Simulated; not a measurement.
# Reflection and absorption of CsPbBr₃

CsPbBr₃ (space group Pm3̄m, No. 221), a = 5.870 Å. The run used LDA, from independent transitions between the bands, on a mesh of 4 × 4 × 4 k-points, with Gaussian lines of 0.17 eV full width. The curves follow from the dielectric function.

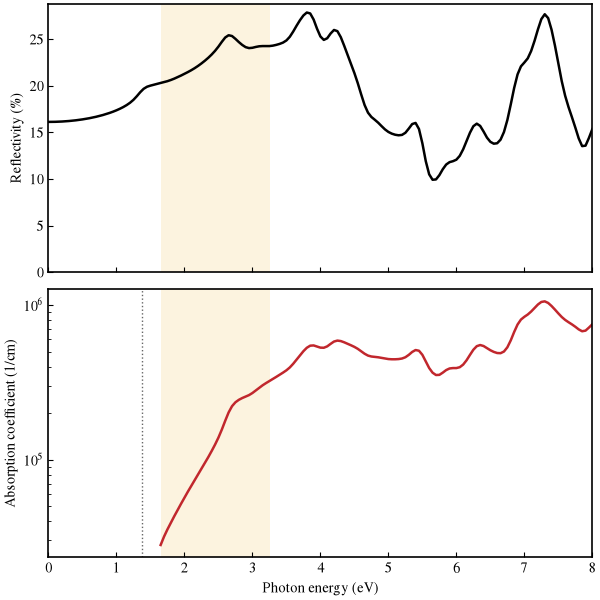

At normal incidence a surface in air reflects 17.4 % of light of 1.0 eV. The dotted line marks the smallest vertical gap on the mesh, 1.38 eV. The absorption curve is drawn from 1.6 eV on, since nearer the gap the width of the lines shapes it. At 2.5 eV the coefficient is 140000 per cm, so the intensity falls to 1/e within 72.1 nm. Visible light is shaded.

Weak waves in the curves can still stem from the k-mesh. Excitons are missing, so measured absorption is stronger near its onset. Local fields are left out too. Two errors of the gap work against each other: LDA as a rule makes it too small, and leaving out spin–orbit coupling, which is sizeable for Pb, as a rule makes it too large. As a pure bulk crystal this form is stable only at raised temperature.

Values given without a source come from calculations.

The run (SCF and optical response, LDA, CsPbBr3, 5 atoms, k-mesh 4×4×4, cutoff 420 eV, dense mesh 4×4×4) took 24 s on 4 threads of Arm Neoverse V1, shared host.
